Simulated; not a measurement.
## SiC (F-43m): Bi_Si, q = −1

One charge state (−1) of a substitutional impurity in SiC (F-43m), run in a cell of 54 host atoms with 1 Si taken out and 1 Bi put in.

Method: plane-wave PAW DFT, r2SCAN; relaxation and single points of a defect supercell at fixed charge in a uniform background.

## (1) The starting structure

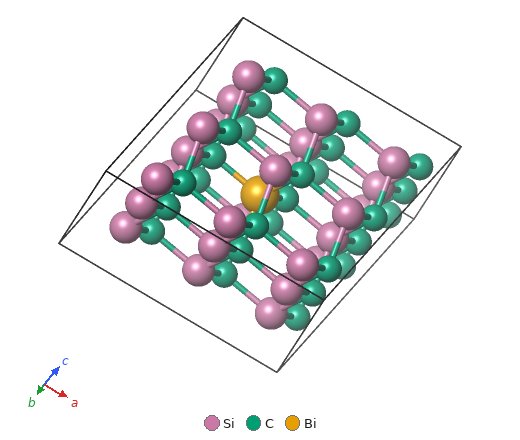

The cell as given, from a free direction (silicon pink, carbon teal, bismuth orange).

The cell holds 54 atoms: 26 Si, 27 C and 1 Bi. Cell: a = 9.242 Å, b = 9.242 Å, c = 9.242 Å, α = 60.0°, β = 60.0°, γ = 60.0°. It derives from SiC (space group F-43m). Nearest the centre at fractional (0.333, 0.667, 0.667): Bi35 at 0.00 Å, C30 at 1.89 Å, C34 at 1.89 Å, C36 at 1.89 Å, C18 at 1.89 Å, Si25 at 3.08 Å, Si23 at 3.08 Å, Si13 at 3.08 Å. The cell carries charge −1.

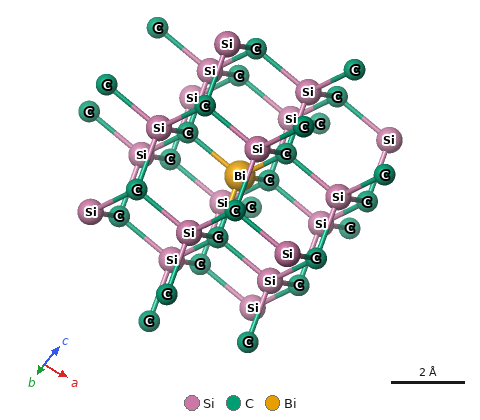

The atoms within 5 Å of the centre.

Known beforehand: the electronic dielectric constant, 7.06, and the static one, 10.43, computed on the host (DFPT, PBEsol, on the r2SCAN cell), and a cell off the functional's own equilibrium shifts the ionic part.

The cell's shortest repeat is 9.2 Å.

Spin is on, and the cell's moment is fixed at 2 μB.

## (2) Geometry, r2SCAN

Random displacements of about 0.05 Å break the site symmetry at the start, so that the relaxation can reach a distorted minimum if there is one. Forces are taken on a 2×2×2 shifted mesh. The cell holds 1 electron more than the neutral one, with a uniform background that keeps it neutral on the whole. The moment is locked at 2 μB to get this spin state; other moments, where tried, are runs of their own.

Input file qm1_M2.relax/input.yaml:

```yaml
crystal:
  lattice:
    - [0.0, 6.53488873, 6.53488873]
    - [6.53488873, 0.0, 6.53488873]
    - [6.53488873, 6.53488873, 0.0]
  atoms:
    - { symbol: Si, position: [0.0, 0.0, 0.0] }
    - { symbol: C, position: [0.08333333, 0.08333333, 0.08333333] }
    - { symbol: Si, position: [0.0, 0.0, 0.33333333] }
    - { symbol: C, position: [0.08333333, 0.08333333, 0.41666667] }
    - { symbol: Si, position: [0.0, 0.0, 0.66666667] }
    - { symbol: C, position: [0.08333333, 0.08333333, 0.75] }
    - { symbol: Si, position: [0.0, 0.33333333, 0.0] }
    - { symbol: C, position: [0.08333333, 0.41666667, 0.08333333] }
    - { symbol: Si, position: [0.0, 0.33333333, 0.33333333] }
    - { symbol: C, position: [0.08333333, 0.41666667, 0.41666667] }
    - { symbol: Si, position: [0.0, 0.33333333, 0.66666667] }
    - { symbol: C, position: [0.08333333, 0.41666667, 0.75] }
    - { symbol: Si, position: [0.0, 0.66666667, 0.0] }
    - { symbol: C, position: [0.08333333, 0.75, 0.08333333] }
    - { symbol: Si, position: [0.0, 0.66666667, 0.33333333] }
    - { symbol: C, position: [0.08333333, 0.75, 0.41666667] }
    - { symbol: Si, position: [0.0, 0.66666667, 0.66666667] }
    - { symbol: C, position: [0.08333333, 0.75, 0.75] }
    - { symbol: Si, position: [0.33333333, 0.0, 0.0] }
    - { symbol: C, position: [0.41666667, 0.08333333, 0.08333333] }
    - { symbol: Si, position: [0.33333333, 0.0, 0.33333333] }
    - { symbol: C, position: [0.41666667, 0.08333333, 0.41666667] }
    - { symbol: Si, position: [0.33333333, 0.0, 0.66666667] }
    - { symbol: C, position: [0.41666667, 0.08333333, 0.75] }
    - { symbol: Si, position: [0.33333333, 0.33333333, 0.0] }
    - { symbol: C, position: [0.41666667, 0.41666667, 0.08333333] }
    - { symbol: Si, position: [0.33333333, 0.33333333, 0.33333333] }
    - { symbol: C, position: [0.41666667, 0.41666667, 0.41666667] }
    - { symbol: Si, position: [0.33333333, 0.33333333, 0.66666667] }
    - { symbol: C, position: [0.41666667, 0.41666667, 0.75] }
    - { symbol: Si, position: [0.33333333, 0.66666667, 0.0] }
    - { symbol: C, position: [0.41666667, 0.75, 0.08333333] }
    - { symbol: Si, position: [0.33333333, 0.66666667, 0.33333333] }
    - { symbol: C, position: [0.41666667, 0.75, 0.41666667] }
    - { symbol: Bi, position: [0.33333333, 0.66666667, 0.66666667] }
    - { symbol: C, position: [0.41666667, 0.75, 0.75] }
    - { symbol: Si, position: [0.66666667, 0.0, 0.0] }
    - { symbol: C, position: [0.75, 0.08333333, 0.08333333] }
    - { symbol: Si, position: [0.66666667, 0.0, 0.33333333] }
    - { symbol: C, position: [0.75, 0.08333333, 0.41666667] }
    - { symbol: Si, position: [0.66666667, 0.0, 0.66666667] }
    - { symbol: C, position: [0.75, 0.08333333, 0.75] }
    - { symbol: Si, position: [0.66666667, 0.33333333, 0.0] }
    - { symbol: C, position: [0.75, 0.41666667, 0.08333333] }
    - { symbol: Si, position: [0.66666667, 0.33333333, 0.33333333] }
    - { symbol: C, position: [0.75, 0.41666667, 0.41666667] }
    - { symbol: Si, position: [0.66666667, 0.33333333, 0.66666667] }
    - { symbol: C, position: [0.75, 0.41666667, 0.75] }
    - { symbol: Si, position: [0.66666667, 0.66666667, 0.0] }
    - { symbol: C, position: [0.75, 0.75, 0.08333333] }
    - { symbol: Si, position: [0.66666667, 0.66666667, 0.33333333] }
    - { symbol: C, position: [0.75, 0.75, 0.41666667] }
    - { symbol: Si, position: [0.66666667, 0.66666667, 0.66666667] }
    - { symbol: C, position: [0.75, 0.75, 0.75] }
  host:
    repeats: [3, 3, 3]
    atoms:
      - { symbol: Si, position: [0.0, 0.0, 0.0] }
      - { symbol: C, position: [0.25, 0.25, 0.25] }
total_charge: -1
basis:
  ecutwfc: 500
  xc_grid: 2
hamiltonian:
  xc: r2scan
  pseudopotentials: { kind: paw, paw: { folder: soft_1 } }
kpoints:
  mp_grid: { grid: [2, 2, 2], shift: [0.5, 0.5, 0.5] }
magnetization:
  spin_polarized: true
  initial_magnetization: 2
  spin_locking: { lock_magnetization: hard }
scf:
  occupations: { method: fixed }
  max_iter: 100
output:
  forces: true
  charged_corrections:
    epsilon: 7.06
    static_epsilon: 10.43
    defect_position: [0.333333, 0.666667, 0.666667]
relax:
  f_tol: 0.02
  max_steps: 80
  random_displacement: { amplitude: 0.05, seed: 7300 }
checkpoint:
  write: "../qm1_M2.relax.run"
  compress: false
  write_wavefunctions: true
  write_every: 100000
```

The run is started by

```
$ dft run input.yaml --threads 4 --pin off --max-ram 7536MiB --backend cpu --events-out ev --progress --plain --runs-dir out
```

Numbers of over 12 decimals in the logs are rounded to 6 here.

The log of the run:

```text
[... repeated set-up lines and file paths are left out, and long positions are rounded to six places ...]
Warning: This run holds its total moment fixed (magnetization.spin_locking.lock_magnetization: hard) and mixes its density by anderson or broyden (scf.mixing.algorithm, typed or taken by auto). [...]
Engine: dft, aarch64-unknown-linux-gnu
Pseudopotentials: kind: paw
Pseudopotential: Si, paw, valence charge 4, recommended cutoff 500 eV (meta_gga), soft_1/Si.paw
Pseudopotential: C, paw, valence charge 4, recommended cutoff 500 eV (meta_gga), soft_1/C.paw
Pseudopotential: Bi, paw, valence charge 15, recommended cutoff 500 eV (meta_gga), soft_1/Bi.paw
Functional definition: r2SCAN
  parameter k0 = 0.174
  parameter k1 = 0.065
  parameter a1 = 4.9479
  exchange = r2scan_x(k0 = k0, k1 = k1, a1 = a1)
  correlation = r2scan_c
Crystal: 54 atoms, lattice volume = 558.142 Å³
Basis set: ecut = 500 eV, 14163 PW (Γ), exchange–correlation on 144×144×144 points (8 copies of the dense FFT grid, shifted against one another)
Bands: 169, of which v1, the nominal top of the filled ones, is band 114 counted from 1 (113 counted from 0)
Symmetry: 1 space group operations
k-points: 4 of 8 (time reversal used)
Non-local potential: Si, projectors of the file, l = 0: 2, l = 1: 2, l = 2: 1
Non-local potential: C, projectors of the file, l = 0: 2, l = 1: 2, l = 2: 1
Non-local potential: Bi, projectors of the file, l = 0: 2, l = 1: 2, l = 2: 2, l = 3: 1
PAW form: soft (Blöchl's): semilocal exchange-correlation on the pseudo side does not see the compensation charge
PAW frozen core: Si, regenerated for the run's functional (the file was generated under x = pbe(κ = 0.804, μ = 0.219515), c = pbe(β = 0.066725))
PAW frozen core: C, regenerated for the run's functional (the file was generated under x = pbe(κ = 0.804, μ = 0.219515), c = pbe(β = 0.066725))
PAW frozen core: Bi, regenerated for the run's functional (the file was generated under x = pbe(κ = 0.804, μ = 0.219515), c = pbe(β = 0.066725))
PAW one-centre angular grid: Si, 302 points (default); XC on 160 Gauss nodes
PAW one-centre angular grid: C, 302 points (default); XC on 219 of its mesh's 2255 points in the sphere
PAW one-centre angular grid: Bi, 590 points (default); XC on 160 Gauss nodes
Initial density: superposition of atomic densities (chi_scale 0.1, normalization cell)
Starting moments: Σ|m| = 2 μB on 54 of 54 sites
Initial wavefunctions: pseudopotential atomic-orbital guess
Functional: x = r2scan, c = r2scan; τ floored in thin density (d = 2e-4 eV/Å³)
SCF iter   1: F=—  HF=-35851.684412 eV  |F-HF|=—  |Δ(HF+E_count)|=         —  Δρ=7.28e-2 (↑7.06e-2 ↓7.28e-2)  dr2=1.43e2  dr2_τ=3.86e0  dr2_m=1.57e-2  M=2.000 μB ∫|m|=2.000 μB  β_m=1.20  ethr=3.10e-3  ⟨swp⟩=5.8  Hψ=4680  notcnv=0  defer=404
preconditioner: auto → Resta (q_TF=auto, 2.350 Å⁻¹)  ε∞=3.9  [insulator: Δε(μ)=0.017 eV  Ē_g=13.744 eV  n_scr=112 (ndim 8)  ℏωp=23.2 eV  f_vac=0.000  ε∞_Penn≈3.9]
spin=Collinear: Resta preconditioning applied to the charge; magnetization (m = ρ↑ − ρ↓) channel mixes plain (no charge-response kernel on spin).
SCF iter   2: F=—  HF=-35823.815895 eV  |F-HF|=—  |Δ(HF+E_count)|=    2.79e1  Δρ=4.20e-2 (↑4.18e-2 ↓4.20e-2)  dr2=4.74e1  dr2_τ=1.88e-1  dr2_m=2.81e-4  M=2.000 μB ∫|m|=2.014 μB  β_m=1.20  ethr=3.10e-3  ⟨swp⟩=3.0  Hψ=2369  notcnv=0  defer=411  κ⁻¹=1.0e0(r=1)
SCF iter   3: F=—  HF=-35814.504448 eV  |F-HF|=—  |Δ(HF+E_count)|=    9.31e0  Δρ=1.56e-2 (↑1.56e-2 ↓1.55e-2)  dr2=3.81e0  dr2_τ=1.71e-2  dr2_m=3.44e-4  M=2.000 μB ∫|m|=2.041 μB  β_m=1.20  ethr=3.10e-3  ⟨swp⟩=3.4  Hψ=2390  notcnv=0  defer=411  κ⁻¹=6.3e-2(r=2)
SCF iter   4: F=—  HF=-35814.831645 eV  |F-HF|=—  |Δ(HF+E_count)|=   3.27e-1  Δρ=1.04e-2 (↑1.03e-2 ↓1.04e-2)  dr2=1.34e0  dr2_τ=7.32e-3  dr2_m=1.15e-4  M=2.000 μB ∫|m|=2.036 μB  β_m=1.20  ethr=1.67e-3  ⟨swp⟩=2.9  Hψ=2076  notcnv=0  defer=418  κ⁻¹=3.3e-3(r=3)
SCF iter   5: F=—  HF=-35815.044897 eV  |F-HF|=—  |Δ(HF+E_count)|=   2.13e-1  Δρ=1.09e-3 (↑1.07e-3 ↓1.09e-3)  dr2=1.84e-2  dr2_τ=4.76e-4  dr2_m=3.61e-4  M=2.000 μB ∫|m|=2.025 μB  β_m=1.20  ethr=5.86e-4  ⟨swp⟩=2.9  Hψ=1841  notcnv=0  defer=418  κ⁻¹=9.0e-5(r=4)
SCF iter   6: F=—  HF=-35815.050749 eV  |F-HF|=—  |Δ(HF+E_count)|=   5.85e-3  Δρ=7.04e-4 (↑7.04e-4 ↓6.97e-4)  dr2=7.67e-3  dr2_τ=7.25e-5  dr2_m=7.76e-5  M=2.000 μB ∫|m|=2.025 μB  β_m=1.20  ethr=8.05e-6  ⟨swp⟩=3.0  Hψ=1868  notcnv=0  defer=424  κ⁻¹=5.4e-5(r=5)
SCF iter   7: F=—  HF=-35815.051689 eV  |F-HF|=—  |Δ(HF+E_count)|=   9.40e-4  Δρ=3.15e-4 (↑3.14e-4 ↓3.15e-4)  dr2=1.38e-3  dr2_τ=1.22e-5  dr2_m=9.44e-6  M=2.000 μB ∫|m|=2.025 μB  β_m=1.20  ethr=3.36e-6  ⟨swp⟩=2.2  Hψ=2124  notcnv=0  defer=424  κ⁻¹=1.2e-5(r=6)
SCF iter   8: F=—  HF=-35815.052188 eV  |F-HF|=—  |Δ(HF+E_count)|=   4.99e-4  Δρ=1.56e-4 (↑1.56e-4 ↓1.56e-4)  dr2=3.74e-4  dr2_τ=2.08e-6  dr2_m=3.03e-6  M=2.000 μB ∫|m|=2.024 μB  β_m=1.20  ethr=6.03e-7  ⟨swp⟩=2.6  Hψ=1724  notcnv=0  defer=424  κ⁻¹=2.5e-6(r=7)
SCF iter   9: F=—  HF=-35815.052360 eV  |F-HF|=—  |Δ(HF+E_count)|=   1.73e-4  Δρ=3.93e-5 (↑3.87e-5 ↓3.93e-5)  dr2=2.70e-5  dr2_τ=2.34e-7  dr2_m=6.52e-7  M=2.000 μB ∫|m|=2.024 μB  β_m=1.20  ethr=1.64e-7  ⟨swp⟩=2.0  Hψ=1800  notcnv=0  defer=424  κ⁻¹=3.4e-7(r=8)
SCF iter  10: F=—  HF=-35815.052367 eV  |F-HF|=—  |Δ(HF+E_count)|=   6.75e-6  Δρ=2.13e-5 (↑2.13e-5 ↓2.11e-5)  dr2=9.06e-6  dr2_τ=3.85e-8  dr2_m=3.46e-8  M=2.000 μB ∫|m|=2.024 μB  β_m=1.20  ethr=4.39e-9  ⟨swp⟩=4.5  Hψ=3918  notcnv=0  κ⁻¹=1.1e-7(r=8)
SCF iter  11: F=—  HF=-35815.052365 eV  |F-HF|=—  |Δ(HF+E_count)|=   2.25e-6  Δρ=8.63e-6 (↑8.48e-6 ↓8.63e-6)  dr2=1.35e-6  dr2_τ=8.78e-9  dr2_m=2.66e-8  M=2.000 μB ∫|m|=2.024 μB  β_m=1.20  ethr=3.97e-9  ⟨swp⟩=4.0  Hψ=3857  notcnv=0  κ⁻¹=4.0e-7(r=8)
SCF iter  12: F=-35815.052365 eV  HF=-35815.052365 eV  |F-HF|=8.85e-8  |Δ(HF+E_count)|=   5.59e-7  Δρ=4.03e-6 (↑3.94e-6 ↓4.03e-6)  dr2=3.02e-7  dr2_τ=1.62e-9  dr2_m=2.66e-9  M=2.000 μB ∫|m|=2.024 μB  ethr=5.91e-10  ⟨swp⟩=3.0  Hψ=3060  notcnv=0
SCF 1 converged in 12 iterations: F = -35815.052365 eV  dr2 = 3.02e-7
  greatest PAW one-centre occupation: 0.988 electrons in one spin orbital (limit 2), on the Bi atom at site 34 (counted from 0), in its partial waves of l = 2
relax step   1: F+E_penalty+E_count = -35815.05236548 eV  Δ(F+E_penalty+E_count) = +0.000e0 eV  max|allowed force component| = 5.833e0 eV/Å  Δτ_max = 0.0000 Å  (12 SCF iters, dr2 threshold 1.00e-5 eV, accepted)
[... the SCF cycles and remarks between the steps are left out from here to the last step ...]
[...]
relax step   8: F+E_penalty+E_count = -35820.48990852 eV  Δ(F+E_penalty+E_count) = -2.736e-6 eV  max|allowed force component| = 1.596e-3 eV/Å  Δτ_max = 0.0001 Å  (6 SCF iters, accepted)
SCF iter   1: F=—  HF=-35820.489907 eV  |F-HF|=—  |Δ(HF+E_count)|=         —  Δρ=1.83e-5 (↑1.83e-5 ↓1.06e-5)  dr2=3.45e-6  dr2_τ=6.80e-7  dr2_m=4.19e-7  M=2.000 μB ∫|m|=2.039 μB  β_m=1.20  ethr=2.39e-8  ⟨swp⟩=4.5  Hψ=2640  notcnv=0  defer=420
SCF iter   2: F=—  HF=-35820.489912 eV  |F-HF|=—  |Δ(HF+E_count)|=   4.28e-6  Δρ=1.36e-5 (↑1.36e-5 ↓8.60e-6)  dr2=3.17e-6  dr2_τ=4.79e-9  dr2_m=8.37e-8  M=2.000 μB ∫|m|=2.039 μB  β_m=1.20  ethr=1.51e-9  ⟨swp⟩=2.0  Hψ=2308  notcnv=0  defer=420  κ⁻¹=1.0e0(r=1)
SCF iter   3: F=—  HF=-35820.489912 eV  |F-HF|=—  |Δ(HF+E_count)|=   5.00e-7  Δρ=1.02e-5 (↑1.02e-5 ↓7.88e-6)  dr2=2.41e-6  dr2_τ=2.38e-9  dr2_m=1.32e-8  M=2.000 μB ∫|m|=2.039 μB  β_m=1.20  ethr=1.39e-9  ⟨swp⟩=2.5  Hψ=1804  notcnv=0  defer=420  κ⁻¹=1.1e-1(r=2)
SCF iter   4: F=—  HF=-35820.489912 eV  |F-HF|=—  |Δ(HF+E_count)|=   5.84e-8  Δρ=4.55e-6 (↑2.92e-6 ↓4.55e-6)  dr2=4.34e-7  dr2_τ=1.29e-9  dr2_m=5.54e-9  M=2.000 μB ∫|m|=2.039 μB  β_m=1.20  ethr=1.06e-9  ⟨swp⟩=2.0  Hψ=1832  notcnv=0  defer=421  κ⁻¹=3.5e-2(r=3)
SCF iter   5: F=—  HF=-35820.489912 eV  |F-HF|=—  |Δ(HF+E_count)|=   1.14e-7  Δρ=1.18e-6 (↑1.18e-6 ↓1.10e-6)  dr2=2.56e-8  dr2_τ=1.23e-10  dr2_m=3.59e-10  M=2.000 μB ∫|m|=2.039 μB  β_m=1.20  ethr=4.39e-11  ⟨swp⟩=3.0  Hψ=4457  notcnv=0  κ⁻¹=3.1e-3(r=4)
SCF iter   6: F=-35820.489912 eV  HF=-35820.489912 eV  |F-HF|=2.01e-9  |Δ(HF+E_count)|=   1.00e-8  Δρ=6.32e-7 (↑6.32e-7 ↓5.91e-7)  dr2=6.21e-9  dr2_τ=3.37e-11  dr2_m=1.10e-10  M=2.000 μB ∫|m|=2.039 μB  ethr=1.12e-11  ⟨swp⟩=3.0  Hψ=2952  notcnv=0
SCF 9 converged in 6 iterations: F = -35820.489912 eV  dr2 = 6.21e-9
relax step   9: F+E_penalty+E_count = -35820.48991242 eV  Δ(F+E_penalty+E_count) = -3.902e-6 eV  max|allowed force component| = 2.223e-3 eV/Å  Δτ_max = 0.0003 Å  (6 SCF iters, accepted)
NSCF: frozen V_eff on 4 k-points
the band table was solved once a step of the walk had ended and its energy, with any forces and stress, was formed, with the checks that follow a solve (7862 applications of the Hamiltonian). They found nothing against the state; [...]
iter 1 solved again at ethr=2.75e-12 eV; its pass at ethr=3.10e-3 eV (dr2=6.28e-9 eV) is discarded
SCF iter   1: F=—  HF=-35820.489912 eV  |F-HF|=—  |Δ(HF+E_count)|=         —  Δρ=6.33e-7 (↑6.33e-7 ↓5.92e-7)  dr2=6.22e-9  dr2_τ=3.37e-11  dr2_m=1.11e-10  M=2.000 μB ∫|m|=2.039 μB  β_m=1.20  ethr=2.75e-12  ⟨swp⟩=2.0  Hψ=4637  notcnv=0
SCF iter   2: F=-35820.489912 eV  HF=-35820.489912 eV  |F-HF|=1.74e-9  |Δ(HF+E_count)|=   1.73e-9  Δρ=4.89e-7 (↑4.89e-7 ↓4.44e-7)  dr2=3.71e-9  dr2_τ=1.33e-11  dr2_m=2.42e-11  M=2.000 μB ∫|m|=2.039 μB  ethr=2.73e-12  ⟨swp⟩=2.0  Hψ=2296  notcnv=0
SCF 10 converged in 2 iterations: F = -35820.489912 eV  dr2 = 3.71e-9
NSCF: frozen V_eff on 4 k-points
the band table was solved once a step of the walk had ended and its energy, with any forces and stress, was formed, with the checks that follow a solve (4969 applications of the Hamiltonian). They found nothing against the state; [...]
SCF converged after 2 iterations
Stability not checked: this state was not tested for a lower state beside it, because the mixer in use, unlike msr1, does not test its closes by its own steps (another_mixer; see scf.mixing.algorithm and scf.lower_state_search)
Magnetization: 2.0000 μB (115.0000 up, 113.0000 down)
Absolute magnetization: 2.0432 μB (∫|ρ↑−ρ↓|, with the PAW one-centre terms)
Spin contamination: 0.0029 ħ² per cell (⟨S²⟩ above its minimum at these occupations)
Per-site moments (μB) at R_I (Å): [(0.00743485, 0.777673), (0.00523757, 0.776887), (0.00742099, 0.776887), [... 51 left out ...]
Free energy (F): -35820.489912 eV
Harris-Foulkes:  -35820.489912 eV  (|F-HF|=1.74e-9)
Internal energy: -35820.489912 eV  (E = F + TS)
E sigma→0 (E₀):  -35820.489912 eV
Fermi energy:    12.533238 (↑ 12.978634, ↓ 9.744541) eV
--- Per-component energies (eV) ---
  E_band       = 660.982341
  E_kinetic    = 3865.279434
  E_local      = -4054.922996  (includes V_loc(G=0)·N_el)
  E_nonlocal   = 1585.729382
  E_hartree    = 1483.060618
  E_xc         = -2842.424387
  E_vxc        = -3293.773952  (∫ρ·V_xc dr)
  E_paw        = -26914.632976  (= ΣΔE_a)
  E_vpaw       = -563.786552  (= ΣTr[D̂ρ^β])
  E_aug_tail   = 0.000504  (compensation charges beyond the density's cutoff)
  E_vtau       = 156.335585  (kinetic-family band-sum trace: ∫τ·v_τ [+ j·A + Jᵃ·Aᵃ] dr)
  E_ewald      = -8940.798700
  E_core_change = -1.780794  (= ΣΔE_core)
  E_smearing   = -0.000000  (= −TS)
  E_closure    = 0.000000  (closes the sum)
  E_deformation_potential = -18.549750  (in the stress; not in F)
  Σ components = -35820.489912   (vs F -35820.489912, Δ=0.00e0)
--- Forces (eV/Å), atoms counted from 1 ---
  atom   1  Si     0.00040681    -0.00002030     0.00036762
  atom   2  C     -0.00060536    -0.00008465     0.00002863
  [... 2 atoms left out ...]
  atom   5  Si     0.00039698    -0.00026866     0.00109332
  [... 7 atoms left out ...]
  atom  13  Si     0.00002623     0.00153297    -0.00000888
  [... 4 atoms left out ...]
  atom  18  C     -0.00042165     0.00026021     0.00108333
  [... 4 atoms left out ...]
  atom  23  Si     0.00053816    -0.00052479     0.00077745
  [... 6 atoms left out ...]
  atom  30  C      0.00015401    -0.00038194     0.00057496
  atom  31  Si     0.00085356     0.00097536    -0.00223629
  [... 2 atoms left out ...]
  atom  34  C      0.00080442     0.00043744    -0.00000523
  atom  35  Bi     0.00098926     0.00062624    -0.00049176
  atom  36  C     -0.00149560    -0.00153789    -0.00034234
  [... 16 atoms left out ...]
  atom  53  Si    -0.00043559     0.00072374     0.00050522
  [... 1 atom left out ...]
  max |Σ_I F_I| component: 3.87e-3 eV/Å
--- Charged-cell corrections in eV (Makov–Payne, q = -1.000 e, ε = 10.430) ---
  F (periodic)     = -35820.489912  (uncorrected; the corrections below are reported, never added to it)
  E_corr1          = +0.242156  (monopole, q²α_M/2εL)
  F Makov-Payne    = -35820.247756  (F + E_corr1; no measured alignment; for a localised charge, not one spread in a band: unchecked)
  no potential alignment in this run, which stands beside a crystal: run the host's input off dft write-host-input, and read the two finished runs by dft place-levels (neither reads a slab, a wire or a sheet, whose cell leaves a vacuum)
--- Band table (eV; the first three rows and the last of 8) ---
  k-point 0 ↑: bands = ["-13.5261", "-13.5257", "-13.5080", "-13.3349", [... 161 left out ...] "18.6803", "18.7710", "18.7724", "18.9591"]
  k-point 1 ↑: bands = ["-13.5261", "-13.5257", "-13.5080", "-13.3349", [... 161 left out ...] "18.4244", "18.6178", "18.6804", "18.7323"]
  [... further k-points left out ...]
--- Relaxed structure (9 steps of the walk, 9 accepted, 0 SCFs on fresh bases) ---
  F+E_penalty+E_count = -35820.48991242 eV   max|allowed force component| = 2.223e-3 eV/Å
  atoms:
    - { symbol: Si, position: [-0.000657, 0.001150, -0.000154] }
    - { symbol: C, position: [0.083459, 0.084119, 0.082704] }
    [... 2 atoms left out ...]
    - { symbol: Si, position: [-0.005596, 0.006413, 0.666389] }
    [... 7 atoms left out ...]
    - { symbol: Si, position: [-0.005950, 0.667348, 0.005210] }
    [... 4 atoms left out ...]
    - { symbol: C, position: [0.050452, 0.761297, 0.760124] }
    [... 4 atoms left out ...]
    - { symbol: Si, position: [0.332579, 0.007391, 0.666425] }
    [... 6 atoms left out ...]
    - { symbol: C, position: [0.426469, 0.385191, 0.760228] }
    - { symbol: Si, position: [0.332846, 0.667354, 0.006228] }
    [... 2 atoms left out ...]
    - { symbol: C, position: [0.426629, 0.761246, 0.384016] }
    - { symbol: Bi, position: [0.333739, 0.668466, 0.667240] }
    - { symbol: C, position: [0.428699, 0.763417, 0.762298] }
    [... 16 atoms left out ...]
    - { symbol: Si, position: [0.672681, 0.667519, 0.666191] }
    [... 1 atom left out ...]
```

It took 14 min on 4 threads of Arm Neoverse N1, shared host; peak memory 3.4 GiB.

[end of part 1 of 2]

[Logs are printed without paths, hosts, clocks, repeated set-up lines and the standing remarks that a program may print on its own settings, such as how far it seeks lower states.]

[Hosts, paths, dates, database ids (printed as entryN), source tags and the programs' standing remarks are cut or masked in the printed files.]

[A defect's name tells the site on which it was built; relaxed atoms can leave that site.]

[For some hosts the program warned that the k-mesh of the response run may be too coarse for force constants and the static dielectric constant; such warnings are not shown here.]
